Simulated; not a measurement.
**Single-point calculation, with input and output: Cd$_{4}$Te$_{3}$Se**

The run: single-point calculation of Cd$_{4}$Te$_{3}$Se (8 atoms in the cell). Method and program: DFT r2SCAN, scalar-relativistic, plane waves, PAW, no spin polarisation.

The structure derives from a Materials Project entry. Figures and captions count atoms from 1; the log counts them from 0 in places.

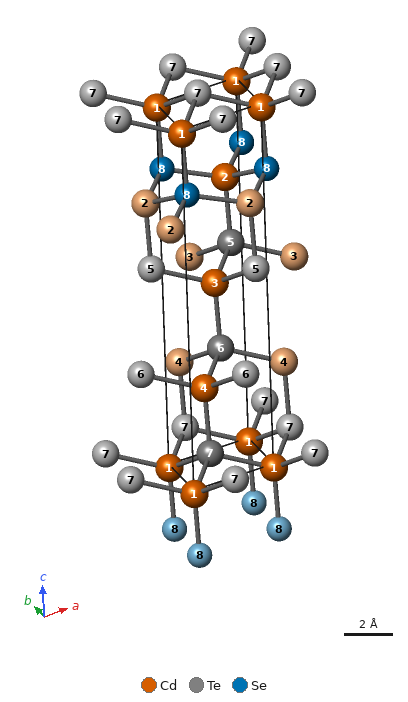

**Figure 1.** The input geometry (ball-and-stick view of the cell of the calculation, seen slightly off an axis; neighbours outside the cell are drawn fainter; atoms are numbered from 1 in the order of the input). An atom can appear more than once, as a periodic image. Near neighbours in the periodic cell (some may lie outside the picture): Cd has 1 Se at 2.70 Å and 3 Te at 2.81 to 2.89 Å; Cd has 3 Se at 2.77 Å and 1 Te at 2.87 Å; Cd has 4 Te at 2.85 to 2.86 Å; Te has 4 Cd at 2.81 to 2.89 Å; Se has 4 Cd at 2.70 to 2.77 Å.

Summary:

- outcome: converged
- space group (tolerance 0.01 Å): P1 (1)
- electrons treated: 144
- free energy: −59540.0908 eV
- Fermi energy: 6.773 eV
- gap on the k-point mesh: 0.73 eV
- pressure: −1.37 GPa
- largest force (length of the vector): 0.198 eV/Å
- hardware: 2 threads of Arm Neoverse N1, 98 GiB of memory available, shared host
- wall time: 8.4 min (CPU time 17 min)
- peak memory: 2.6 GiB

Input:
```yaml
crystal:
  lattice:
    - [-2.3113620153, 4.0033964451, 0.0]
    - [-4.6227240306, 0.0, 0.0]
    - [-2.3113620153, 1.3344654817, 15.0417649634]
  atoms:
    - { symbol: Cd, position: [0.003381, -0.0074351334, 0.989857] }
    - { symbol: Cd, position: [0.746475, 0.746475, 0.760575] }
    - { symbol: Cd, position: [0.498996, 0.498996, 0.503012] }
    - { symbol: Cd, position: [0.251084, 0.251084, 0.246748] }
    - { symbol: Te, position: [0.81008, 0.81008, 0.56976] }
    - { symbol: Te, position: [0.562363, 0.562363, 0.312911] }
    - { symbol: Te, position: [0.31447, 0.31447, 0.05659] }
    - { symbol: Se, position: [0.063151, 0.063151, 0.810547] }
basis:
  ecutwfc: 500
  fft_grid_basis: typed
kpoints:
  mp_grid: { grid: [6, 6, 6] }
hamiltonian:
  xc: r2scan
  pseudopotentials: { kind: paw }
scf:
  occupations: { method: gaussian, width: 0.05 }
output:
  forces: true
  stress: true
  eigenvalues: true
  bader: true
  write_density: true
  volumetric_format: npy
```

Launched with:
```bash
dft run input.yaml --threads 2 --pin off --max-ram 4096MiB --backend cpu --events-out ev --progress --plain --runs-dir out
```

The program's output:
```
Engine: dft, aarch64-unknown-linux-gnu
Pseudopotentials: kind: paw
Pseudopotential: Cd, paw, valence charge 20, recommended cutoff 500 eV (meta_gga), Cd.paw
Pseudopotential: Te, paw, valence charge 16, recommended cutoff 500 eV (meta_gga), Te.paw
Pseudopotential: Se, paw, valence charge 16, recommended cutoff 500 eV (meta_gga), Se.paw
Functional definition: r2SCAN
  parameter k0 = 0.174
  parameter k1 = 0.065
  parameter a1 = 4.9479
  exchange = r2scan_x(k0 = k0, k1 = k1, a1 = a1)
  correlation = r2scan_c
Crystal: 8 atoms, lattice volume = 278.372 Å³
Basis set: ecut = 500 eV, 7153 PW (Γ), exchange–correlation on 144×144×480 points (64 copies of the dense FFT grid, shifted against one another)
Bands: 87, of which v1, the nominal top of the filled ones, is band 72 counted from 1 (71 counted from 0)
Symmetry: 1 space group operations
Space group: P1 (ITA 1), of the structure as read, at distance tolerance 6.5e-5 Å
k-points: 112 of 216 (time reversal used)
Non-local potential: Cd, projectors of the file, l = 0: 3, l = 1: 2, l = 2: 2, l = 3: 1
Non-local potential: Te, projectors of the file, l = 0: 2, l = 1: 2, l = 2: 2, l = 3: 2
Non-local potential: Se, projectors of the file, l = 0: 2, l = 1: 2, l = 2: 3, l = 3: 1
PAW form: soft (Blöchl's): semilocal exchange-correlation on the pseudo side does not see the compensation charge
PAW frozen core: Cd, regenerated for the run's functional (the file was generated under x = pbe(κ = 0.804, μ = 0.2195149727645171), c = pbe(β = 0.06672455060314922))
PAW frozen core: Te, regenerated for the run's functional (the file was generated under x = pbe(κ = 0.804, μ = 0.2195149727645171), c = pbe(β = 0.06672455060314922))
PAW frozen core: Se, regenerated for the run's functional (the file was generated under x = pbe(κ = 0.804, μ = 0.2195149727645171), c = pbe(β = 0.06672455060314922))
PAW one-centre angular grid: Cd, 590 points (default); XC on 160 Gauss nodes
PAW one-centre angular grid: Te, 590 points (default); XC on 160 Gauss nodes
PAW one-centre angular grid: Se, 590 points (default); XC on 160 Gauss nodes
Initial density: superposition of atomic densities (neutral atoms: chi_scale 0, normalization atom), corrected by the library's trained network
Initial wavefunctions: pseudopotential atomic-orbital guess
Functional: x = r2scan, c = r2scan; τ floored in thin density (d = 2e-4 eV/Å³)
SCF iter   1: F=—  HF=-59540.065607 eV  |F-HF|=—  |Δ(HF+E_count)|=         —  Δρ=4.57e-3  dr2=3.85e-2  dr2_τ=4.61e-2  ethr=1.77e-3  ⟨swp⟩=6.6  Hψ=37200  notcnv=0  defer=205
preconditioner: auto → Resta (q_TF=auto, 2.444 Å⁻¹)  ε∞=3.6  [insulator: Δε(μ)=0.709 eV  Ē_g=11.793 eV  σ=0.050 eV  W_gap=1.00  n_scr=64 (ndim 8)  ℏωp=18.9 eV  f_vac=0.211  D(μ)=0.00/eV (n_scr^D=0)  ε∞_Penn≈3.6]
SCF iter   2: F=—  HF=-59540.086196 eV  |F-HF|=—  |Δ(HF+E_count)|=   2.06e-2  Δρ=2.48e-3  dr2=8.89e-3  dr2_τ=1.67e-3  ethr=2.67e-5  ⟨swp⟩=2.0  Hψ=18234  notcnv=0  defer=1030
SCF iter   3: F=—  HF=-59540.090288 eV  |F-HF|=—  |Δ(HF+E_count)|=   4.09e-3  Δρ=7.31e-4  dr2=1.49e-3  dr2_τ=7.43e-5  ethr=6.17e-6  ⟨swp⟩=2.0  Hψ=10408  notcnv=0  defer=582
automatic band count: iteration 3 solves 83 bands in place of 87: the levels show a gap, and the empty bands left out lie too high to hold charge; the band table lists the bands solved (type scf.n_extra_bands for more)
SCF iter   4: F=—  HF=-59540.090802 eV  |F-HF|=—  |Δ(HF+E_count)|=   5.14e-4  Δρ=1.78e-4  dr2=1.50e-4  dr2_τ=5.06e-6  ethr=1.04e-6  ⟨swp⟩=2.0  Hψ=14987  notcnv=0  defer=582
SCF iter   5: F=—  HF=-59540.090863 eV  |F-HF|=—  |Δ(HF+E_count)|=   6.17e-5  Δρ=6.45e-5  dr2=1.97e-5  dr2_τ=5.06e-7  ethr=1.04e-7  ⟨swp⟩=2.0  Hψ=14986  notcnv=0  defer=582
SCF iter   6: F=—  HF=-59540.090820 eV  |F-HF|=—  |Δ(HF+E_count)|=   4.39e-5  Δρ=2.55e-5  dr2=2.39e-6  dr2_τ=7.56e-8  ethr=1.37e-8  ⟨swp⟩=2.0  Hψ=14986  notcnv=0  defer=582
SCF iter   7: F=—  HF=-59540.090820 eV  |F-HF|=—  |Δ(HF+E_count)|=   7.15e-7  Δρ=8.04e-6  dr2=3.00e-7  dr2_τ=7.50e-9  ethr=1.66e-9  ⟨swp⟩=2.0  Hψ=15994  notcnv=0  defer=582
SCF iter   8: F=-59540.090820 eV  HF=-59540.090820 eV  |F-HF|=1.81e-9  |Δ(HF+E_count)|=   1.32e-7  Δρ=2.20e-6  dr2=1.99e-8  dr2_τ=5.65e-10  ethr=6.94e-11  ⟨swp⟩=10.0  Hψ=36643  notcnv=0
SCF 1 converged in 8 iterations: F = -59540.090820 eV  dr2 = 1.99e-8
  greatest PAW one-centre occupation: 1.001 electrons in one spin orbital (limit 2), on the Cd atom at site 1 (counted from 0), in its partial waves of l = 1
SCF converged after 8 iterations
Free energy (F): -59540.090820 eV
Harris-Foulkes:  -59540.090820 eV  (|F-HF|=1.81e-9)
Internal energy: -59540.090820 eV  (E = F + TS)
E sigma→0 (E₀):  -59540.090820 eV
Fermi energy:    6.773335 eV
--- Per-component energies (eV) ---
  E_band       = -3520.429656
  E_kinetic    = 2676.805166
  E_local      = -23369.759126  (includes V_loc(G=0)·N_el)
  E_nonlocal   = -1387.180204
  E_hartree    = 11551.014597
  E_xc         = -1114.328446
  E_vxc        = -1420.766318  (∫ρ·V_xc dr)
  E_paw        = -32411.231247  (= ΣΔE_a)
  E_vpaw       = -3216.724092  (= ΣTr[D̂ρ^β])
  E_aug_tail   = -0.000300  (compensation charges beyond the density's cutoff)
  E_vtau       = 95.160958  (kinetic-family band-sum trace: ∫τ·v_τ [+ j·A + Jᵃ·Aᵃ] dr)
  E_ewald      = -15482.241974
  E_core_change = -3.169287  (= ΣΔE_core)
  E_smearing   = -0.000000  (= −TS)
  E_closure    = 0.000000  (closes the sum)
  Σ components = -59540.090820   (vs F -59540.090820, Δ=0.00e0)
--- Forces (eV/Å), atoms counted from 1 ---
  atom   1  Cd    -0.18879575    -0.01254744    -0.05700719
  atom   2  Cd    -0.00149216    -0.00010525     0.00865413
  atom   3  Cd    -0.00092208     0.00000470     0.02733348
  atom   4  Cd    -0.00277775    -0.00007041    -0.00568459
  atom   5  Te     0.00118031     0.00000387    -0.01322811
  atom   6  Te    -0.00297642     0.00000363     0.00517609
  atom   7  Te     0.18790598     0.01289626    -0.02646528
  atom   8  Se     0.00788128    -0.00018494     0.06126037
  max |Σ_I F_I| component: 3.89e-5 eV/Å
--- Stress (GPa, compression-positive) ---
       -1.389846       0.111982       0.076542
        0.111982      -1.400834       0.007802
        0.076542       0.007802      -1.322426
  P = ⅓ Tr σ = -1.3710 GPa (-13.710 kbar)
--- Band table (eV; the first three rows and the last of 112) ---
  k-point 0: bands = ["-98.4722", "-98.4279", "-98.4126", "-98.3521", "-58.6427", "-58.6240", "-58.6234", "-58.5805", "-58.5801", "-58.5799", "-58.5653", "-58.5646", "-58.5646", "-58.5126", "-58.5111", "-58.4945", "-41.2831", "-41.2828", "-41.2670", "-41.2665", "-41.2648", "-30.2605", "-30.2557", "-30.2553", "-30.2457", "-30.2455", "-30.2322", "-30.2293", "-30.2271", "-30.2270", "-30.2265", "-30.2169", "-30.2168", "-30.2158", "-30.2112", "-30.2091", "-6.3425", "-4.7671", "-4.6267", "-4.5166", "-2.0409", "-2.0386", "-2.0281", "-2.0075", "-2.0074", "-1.9748", "-1.9737", "-1.9432", "-1.9253", "-1.8602", "-1.8252", "-1.8245", "-1.8014", "-1.7862", "-1.7853", "-1.7714", "-1.7713", "-1.7157", "-1.7131", "-1.4696", "2.2026", "3.7296", "3.7938", "5.2986", "5.3092", "5.8973", "5.9058", "6.0794", "6.1242", "6.2436", "6.3807", "6.4064", "7.1399", "8.4424", "8.7973", "8.8895", "11.5976", "11.6496", "11.6566", "11.8172", "12.0711", "12.1203", "12.1253"]
  k-point 1: bands = ["-98.4722", "-98.4279", "-98.4126", "-98.3521", "-58.6427", "-58.6240", "-58.6234", "-58.5805", "-58.5801", "-58.5799", "-58.5653", "-58.5646", "-58.5646", "-58.5126", "-58.5111", "-58.4945", "-41.2831", "-41.2828", "-41.2670", "-41.2665", "-41.2648", "-30.2605", "-30.2557", "-30.2553", "-30.2457", "-30.2455", "-30.2322", "-30.2293", "-30.2271", "-30.2270", "-30.2265", "-30.2169", "-30.2168", "-30.2158", "-30.2112", "-30.2091", "-6.3424", "-4.7679", "-4.6253", "-4.5172", "-2.0404", "-2.0382", "-2.0238", "-2.0085", "-2.0082", "-1.9742", "-1.9735", "-1.9434", "-1.9257", "-1.8958", "-1.8251", "-1.8245", "-1.7862", "-1.7853", "-1.7714", "-1.7714", "-1.7547", "-1.7157", "-1.7130", "-1.4864", "2.2552", "3.3429", "4.2121", "5.2996", "5.3100", "5.8823", "5.8945", "6.0357", "6.1035", "6.1439", "6.3709", "6.3972", "7.3093", "8.4300", "8.7852", "8.8718", "11.4677", "11.6713", "11.6785", "11.8739", "12.0389", "12.0864", "12.1314"]
  k-point 2: bands = ["-98.4722", "-98.4279", "-98.4126", "-98.3521", "-58.6427", "-58.6239", "-58.6234", "-58.5805", "-58.5801", "-58.5799", "-58.5653", "-58.5646", "-58.5646", "-58.5126", "-58.5111", "-58.4945", "-41.2831", "-41.2828", "-41.2670", "-41.2665", "-41.2648", "-30.2605", "-30.2557", "-30.2553", "-30.2457", "-30.2455", "-30.2322", "-30.2293", "-30.2271", "-30.2270", "-30.2265", "-30.2169", "-30.2168", "-30.2158", "-30.2112", "-30.2091", "-6.3424", "-4.7694", "-4.6225", "-4.5184", "-2.0393", "-2.0373", "-2.0115", "-2.0103", "-2.0096", "-1.9732", "-1.9730", "-1.9476", "-1.9379", "-1.9227", "-1.8250", "-1.8243", "-1.7863", "-1.7854", "-1.7714", "-1.7714", "-1.7160", "-1.7134", "-1.6811", "-1.5327", "2.4079", "2.9708", "4.6799", "5.3015", "5.3116", "5.6246", "5.8586", "5.8755", "6.1481", "6.1825", "6.3474", "6.3754", "7.5866", "8.3863", "8.7533", "8.8412", "11.3223", "11.7282", "11.7354", "11.8740", "11.9644", "12.0072", "12.1410"]
  k-point 111: bands = ["-98.4722", "-98.4278", "-98.4126", "-98.3520", "-58.6427", "-58.6240", "-58.6234", "-58.5805", "-58.5802", "-58.5799", "-58.5653", "-58.5646", "-58.5646", "-58.5127", "-58.5111", "-58.4945", "-41.2830", "-41.2829", "-41.2670", "-41.2665", "-41.2648", "-30.2602", "-30.2556", "-30.2555", "-30.2457", "-30.2451", "-30.2319", "-30.2292", "-30.2272", "-30.2269", "-30.2264", "-30.2169", "-30.2164", "-30.2159", "-30.2110", "-30.2087", "-6.1793", "-4.4449", "-4.3876", "-4.3639", "-1.9923", "-1.9659", "-1.9502", "-1.9490", "-1.9013", "-1.8954", "-1.8915", "-1.8599", "-1.8503", "-1.8402", "-1.8072", "-1.7905", "-1.7711", "-1.7534", "-1.7481", "-1.7026", "-1.5505", "-1.4156", "-1.3583", "-1.3146", "2.3160", "2.3577", "2.4438", "2.4925", "4.3912", "4.4474", "4.4922", "4.8673", "5.0629", "5.1200", "5.4000", "5.5608", "9.0866", "9.2011", "9.5128", "9.6292", "9.9294", "10.2699", "11.5830", "11.9004", "12.4396", "12.7724", "13.1266"]
--- Bader charges: 8 sites ---
  site symbol  charge [e]  shift [e]
     0     Cd      0.6651     0.0013
     1     Cd      0.7949     0.0010
     2     Cd      0.6245     0.0009
     3     Cd      0.6255     0.0009
     4     Te     -0.6232     0.0009
     5     Te     -0.6222     0.0009
     6     Te     -0.6308     0.0009
     7     Se     -0.8337     0.0014
  estimated error of the sums over rays = 3.4e-4 e
```

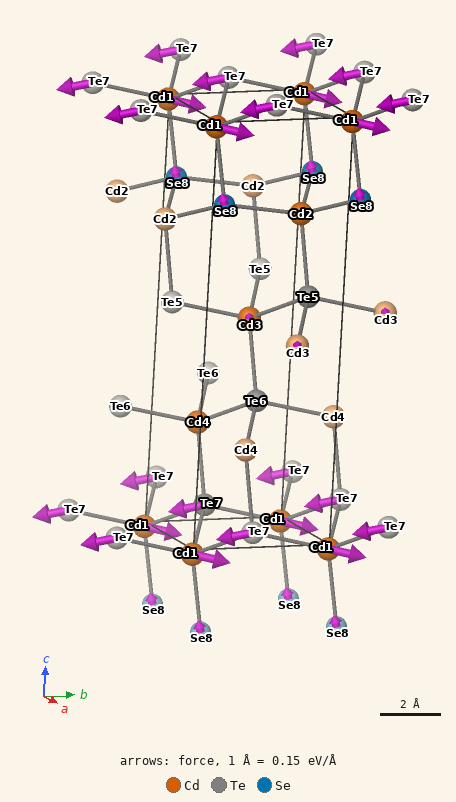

**Figure 2.** Forces on the atoms as pink arrows (ball-and-stick view of the cell of the calculation, seen slightly off an axis; neighbours outside the cell are drawn fainter; atoms are numbered from 1 in the order of the input); the smallest are left out. The largest act on Cd1 (0.20 eV/Å); Te7 (0.19 eV/Å); Se8 (0.06 eV/Å). The geometry is not a stationary point of this energy.

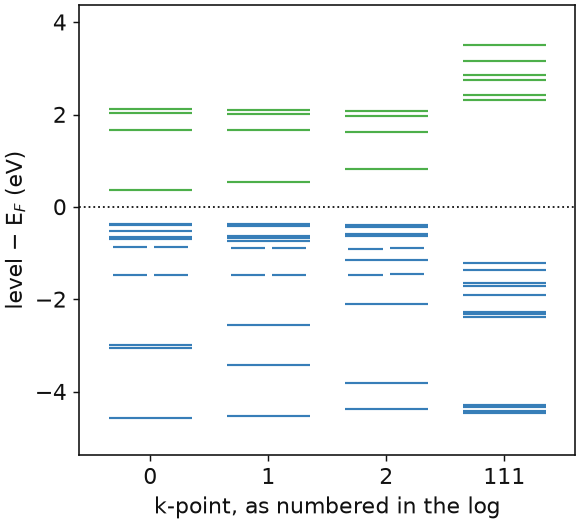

**Figure 3.** Kohn–Sham levels near the Fermi level (dotted) at the few k-points that the log prints; levels within 0.02 eV of each other stand side by side. Among these points the highest filled and lowest empty levels are 0.73 eV apart, which is the gap on the mesh.
